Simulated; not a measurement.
# NaF (Villiaumite, Fm-3m): from the cell to its phonons, part 2 of 2

Wanted: phonon frequencies of NaF (Villiaumite, Fm-3m) and what follows from them.

DFT PBEsol, scalar-relativistic, plane waves, PAW.

So far. Step 3 (Relaxing to small forces for the phonons): The forces vanish by symmetry and the pressure is 0.005 GPa, within the tolerances set. The cell now holds 12.40 Å³/atom. The relaxed cell has a = 4.629 Å (conventional setting).

The database entry behind the starting cell differs from later determinations by our own check (0.1 to 0.3 % short, probably kX units), so it need not match the best structure at ambient conditions.

## Step 4: Modes at Γ

The zone centre is the only wavevector solved here; it holds the modes that light can see, as far as symmetry allows. The response to a homogeneous field gives the Born charges and the dielectric tensor.

input.yaml reads:

```yaml
crystal:
  lattice:
    - [0.0, 2.3144574993, 2.3144574993]
    - [2.3144574993, 0.0, 2.3144574993]
    - [2.3144574993, 2.3144574993, 0.0]
  atoms:
    - { symbol: Na, position: [0.0, 0.0, 0.0] }
    - { symbol: F, position: [0.5, 0.5, 0.5] }
kpoints:
  mp_grid: { grid: [8, 8, 8] }
hamiltonian:
  xc: pbesol
scf:
  occupations: { method: fixed }
output:
  eigenvalues: true
phonons:
  method: dfpt
  dielectric: true
  rigid_motions: translations
```

Started as:

```sh
$ dft run input.yaml --threads 4 --pin off --max-ram 7168MiB --backend cpu --events-out ev --progress --plain --runs-dir out
```

Numbers of over 12 decimals in the logs are rounded to 6 here.

Output:

```text
[...]
Crystal: 2 atoms, lattice volume = 24.796 Å³
Basis set: ecut = 420 eV, 531 PW (Γ), exchange–correlation on 48×48×48 points (8 copies of the dense FFT grid, shifted against one another)
Bands: 12, of which v1, the nominal top of the filled ones, is band 8 counted from 1 (7 counted from 0)
Symmetry: 48 space group operations
k-points: 59 of 512 (irreducible under 8 space group operations, time reversal used)
[...]
SCF iter   1: F=—  HF=-2278.929766 eV  |F-HF|=—  |Δ(HF+E_count)|=         —  Δρ=1.16e-2  dr2=2.02e-2  ethr=1.77e-3  ⟨swp⟩=4.6  Hψ=3437  notcnv=0  defer=111
[...]
SCF iter   8: F=-2278.922442 eV  HF=-2278.922442 eV  |F-HF|=4.55e-13  |Δ(HF+E_count)|=  2.86e-11  Δρ=3.25e-8  dr2=1.72e-13  ethr=1.00e-12  ⟨swp⟩=6.9  Hψ=3692  notcnv=0
SCF 1 converged in 8 iterations: F = -2278.922442 eV  dr2 = 1.72e-13
[...]
DFPT response loops at Γ: preconditioner auto → none (the input reference at scf.mixing.eps_inf says where Resta's filter doesn't serve); β = 0.50; Broyden in place of MSR1
SCF converged after 8 iterations
Free energy (F): -2278.922442 eV
[...]
Internal energy: -2278.922442 eV  (E = F + TS)
E sigma→0 (E₀):  -2278.922442 eV
Fermi energy:    0.951024 eV
[...]
--- Band table (eV; the first three rows and the last of 59) ---
  k-point 0: bands = [... 4 lower, -17.8107, 0.9510, 0.9510, 0.9510, 7.1501, 19.8067, 19.8067, 19.8067]
  k-point 1: bands = [... 4 lower, -17.6027, 0.6492, 0.9126, 0.9126, 7.7002, 18.0346, 20.0478, 20.0478]
  k-point 2: bands = [... 4 lower, -17.3279, 0.0371, 0.8208, 0.8208, 9.0205, 15.9453, 20.5841, 20.5841]
  k-point 58: bands = [... 4 lower, -17.3659, 0.0602, 0.0602, 0.3704, 14.0120, 14.0120, 16.1396, 17.7683]
--- Phonons (Γ-DFPT): 2 representative perturbations + reference, on 59 of 512 k-points (Σ response iterations 7) ---
  k mesh reduced under 8 symmetry operations, with k and −k counted as one. Each operation leaves every solved perturbation unchanged. A smaller set is not considered because the run solves the response to a homogeneous field
  ASR residual: 2.368e-5 → 0.000e0 eV/Å²; symmetrization residual: 9.012e-7 eV/Å²
  ASR residual per site (eV/Å²): 2.37e-5 1.58e-6
  Γ frequencies (cm⁻¹): 0.00 0.00 0.00 239.44 239.44 239.44
  ε∞ (high-frequency dielectric tensor):
        1.895076    -0.000000     0.000000
        0.000000     1.895076    -0.000000
        0.000000     0.000000     1.895076
  ε⁰ (static dielectric tensor: ions relaxed, cell fixed):
        5.303373     0.000000    -0.000000
        0.000000     5.303373    -0.000000
       -0.000000    -0.000000     5.303373
  ε⁰ − ε∞ (ionic part):
        3.408297     0.000000    -0.000000
        0.000000     3.408297    -0.000000
       -0.000000    -0.000000     3.408297
  softest optical mode at Γ: 239.44 cm⁻¹; the repairs (sum rule, projections) moved no ω² at Γ by more than (0.60 cm⁻¹)²
  Born effective charges Z* (e; rows j = field, columns β = displacement):
    site 0:
         1.01205    0.00000   -0.00000
         0.00000    1.01205    0.00000
         0.00000   -0.00000    1.01205
    site 1:
        -1.01205   -0.00000    0.00000
         0.00000   -1.01205   -0.00000
         0.00000    0.00000   -1.01205
  Z* charge neutrality: 3.874e-5 e pre-enforcement
  k-mesh period / interband length: 26.2 Å / 0.88 Å = 29.80 at k = (0.0000, 0.0000, 0.0000), direct gap 6.199 eV — 14 or more, which is no proof of convergence
  optical modes at Γ without the LO–TO term, one row a degenerate level:
      ω (cm⁻¹)  modes    IR ((D/Å)²/amu)
        239.44      3             6.8149
  optical modes at Γ + LO–TO along q̂ = [1.0000, 0.0000, 0.0000]:
      ω (cm⁻¹)  modes    IR ((D/Å)²/amu)
        239.44      2             4.5433
        400.55      1             2.2716
  optical modes at Γ + LO–TO along q̂ = [0.0000, 1.0000, 0.0000]:
      ω (cm⁻¹)  modes    IR ((D/Å)²/amu)
        239.44      2             4.5433
        400.55      1             2.2716
  optical modes at Γ + LO–TO along q̂ = [0.0000, 0.0000, 1.0000]:
      ω (cm⁻¹)  modes    IR ((D/Å)²/amu)
        239.44      2             4.5433
        400.55      1             2.2716
```

Elapsed: 1.9 s, on 4 threads of Arm Neoverse V2, shared host; peak memory 0.34 GiB.

The column dr2 measures how far the density is from self-consistency, as an energy; F and HF (Harris–Foulkes) agree once it is small.

Numbers from this step:

* sum-rule residual before enforcement: 2.37e-5 eV/Å²
* miss of the charge sum rule: 3.87e-5 e
* point group: m-3m
* highest optical mode at the zone centre (no LO-TO term): 239.4 cm⁻¹
* lowest optical zone-centre mode: 239.4 cm⁻¹
* mean high-frequency dielectric constant: 1.895
* largest Born charge (third of the trace): 1.012 e
* mean static dielectric constant: 5.303
* top of the zone-centre spectrum with the field: 400.6 cm⁻¹

Without the LO-TO term. Patterns of degenerate modes are one choice out of their space. Modes at Γ, with each element's share of the kinetic energy:

| mode | frequency (cm⁻¹) | symmetry | Na % | F % |
| --- | --- | --- | --- | --- |
| 1 | 0.0 | acoustic | 55 | 45 |
| 2 | 0.0 | acoustic | 55 | 45 |
| 3 | 0.0 | acoustic | 55 | 45 |
| 4 | 239.4 | T1u | 45 | 55 |
| 5 | 239.4 | T1u | 45 | 55 |
| 6 | 239.4 | T1u | 45 | 55 |

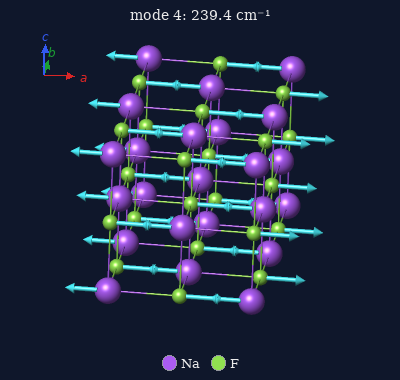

Displacement patterns of mode 4 at Γ; arrows are exaggerated. 1×2×1 conventional cells are drawn. Some periodic images of atoms are drawn too.

Optical modes at the zone centre, without and with the macroscopic field of the longitudinal modes; each column is sorted by frequency, so a row need not hold one and the same mode. Modes with and without the field, by row:

| rank among optical modes | no field (cm⁻¹) | q along (1, 0, 0) (cm⁻¹) |
| --- | --- | --- |
| 1 | 239.4 | 239.4 |
| 2 | 239.4 | 239.4 |
| 3 | 239.4 | 400.6 |

Born charge (rows field, columns displacement) (e), principal values of the symmetric part by kind of site:

| atom | atoms with these values | low | middle | high | mean |
| --- | --- | --- | --- | --- | --- |
| Na1 | 1 | 1.01 | 1.01 | 1.01 | 1.01 |
| F2 | 1 | -1.01 | -1.01 | -1.01 | -1.01 |

In full for F2:

```
-1.01  0.00  0.00
 0.00 -1.01  0.00
 0.00  0.00 -1.01
```

High-frequency dielectric tensor:

```
1.90 0.00 0.00
0.00 1.90 0.00
0.00 0.00 1.90
```

Static dielectric tensor (ions relaxed, fixed cell):

```
5.30 0.00 0.00
0.00 5.30 0.00
0.00 0.00 5.30
```

Transverse modes. Lines of the infrared spectrum (strongest = 100):

| position (cm⁻¹) | label | relative intensity |
| --- | --- | --- |
| 239 | T1u | 100 |

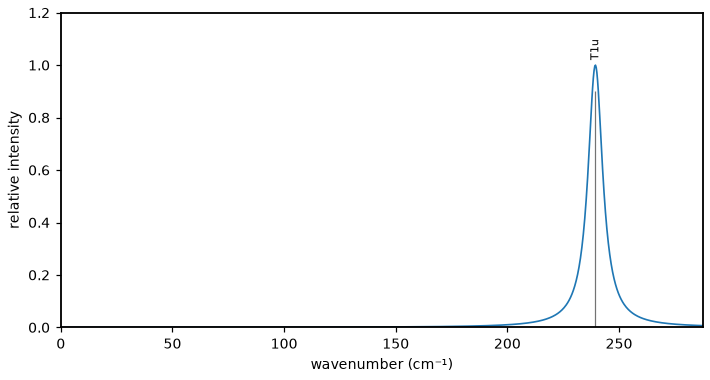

The infrared spectrum, broadened with Lorentzians of width 8 cm⁻¹; bars mark the lines.

Before it was imposed, the acoustic sum rule was missed by 2.4e-5 eV/Å² and the charge sum rule by 3.9e-5 e. Small misses are needed for a sound result but don't prove that mesh and cutoff are converged. The lowest optical mode is real, 239 cm⁻¹.

## Step 5: Results

```yaml
space_group_after_relaxation_within_0p01_a: Fm-3m
volume_per_atom: 12.4 Å³
gap_on_the_k_mesh: 6.20 eV
highest_optical_mode_at_the_zone_centre_no_lo_to_term: 239 cm⁻¹
top_of_the_zone_centre_spectrum_with_the_field: 401 cm⁻¹
lowest_optical_zone_centre_mode: 239 cm⁻¹
mean_high_frequency_dielectric_constant: 1.90
mean_static_dielectric_constant: 5.30
largest_born_charge_third_of_the_trace: 1.01 e
imaginary_modes_at_gamma_the_only_wavevector_solved: none
```

In words: The structure is stable against zone-centre distortions, since no mode there is imaginary; other wavevectors were not solved, so zone-boundary instabilities are untested. Without the field, the optical modes at Γ form one degenerate level at 239 cm⁻¹. No dispersion was computed. With the macroscopic field of the longitudinal modes the top of the zone-centre spectrum lies at 401 cm⁻¹, against 239 cm⁻¹ without it. Lattice motion raises the mean dielectric constant from 1.895 to 5.303. The strongest infrared line is at 239 cm⁻¹. These are harmonic frequencies at zero temperature: anharmonic shifts, linewidths and thermal expansion are left out.

[Logs are printed without paths, hosts, clocks, repeated set-up lines and the standing remarks that a program may print on its own settings, such as how far it seeks lower states.]

[Hosts, paths, dates, database ids (printed as entryN), source tags and the programs' standing remarks are cut or masked in the printed files.]
